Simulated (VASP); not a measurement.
# CePd₂Si₂ seen along its three axes

CePd₂Si₂ (space group I4/mmm, No. 139); a = 4.128 Å and c = 9.997 Å. Cell and atoms were relaxed with PBEsol in VASP.

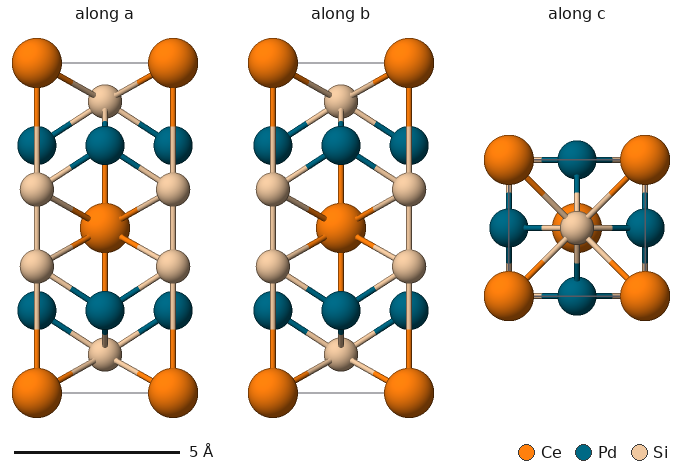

Down c the outline of the cell is a square, 4.13 Å on a side. The other two views show the cell's height c = 10.00 Å.

Atoms that lie behind one another merge in such a view: the 27 balls drawn show at 17 places down a, 17 places down b and 9 places down c.

The run (VASP, cell relaxation, PBEsol, spin-polarised, CeSi2Pd2, 5 atoms, k-mesh 8×8×8, cutoff 450 eV) took 5.6 min on 8 MPI ranks of Intel Xeon 6975P-C (Granite Rapids), shared host.
